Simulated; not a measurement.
# Relaxation around a Sr vacancy in SrCl₂

A Sr vacancy in SrCl₂, a crystal with space group Fm3̄m: charge state −2, in a supercell of 53 atoms. The atoms were relaxed with PBEsol.

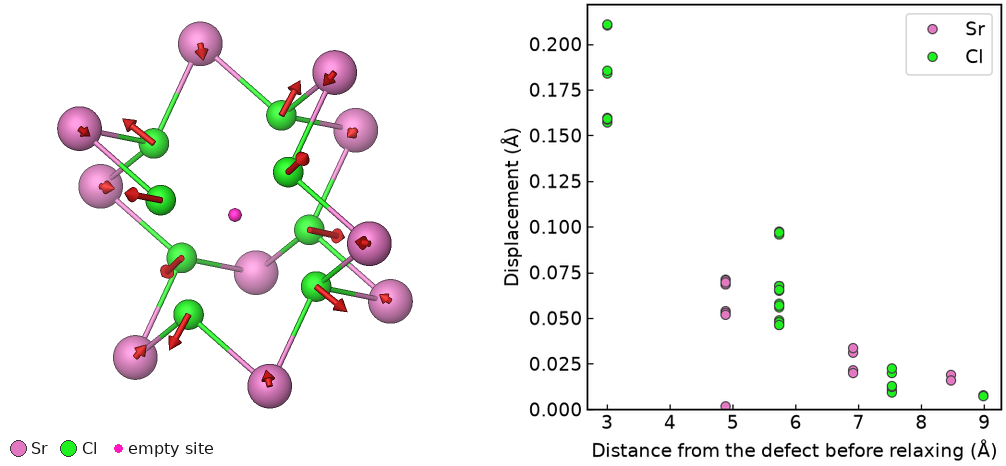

Left: the surroundings of the defect before relaxing, with arrows 7 times as long as the displacements. Right: how far each atom moves.

The nearest neighbours of the empty site are eight Cl. Their distance from it grows from 2.99 to 3.17 Å on average. The largest displacement is 0.21 Å; beyond 4.9 Å, half the shortest distance between a defect and its periodic image, no atom moves by more than 0.10 Å.

The run (relaxation of atoms, PBEsol, Sr17Cl36, 53 atoms, charge -2, k-mesh 1×1×1, cutoff 420 eV) took 87 s on 4 threads of Arm Neoverse V2, shared host.
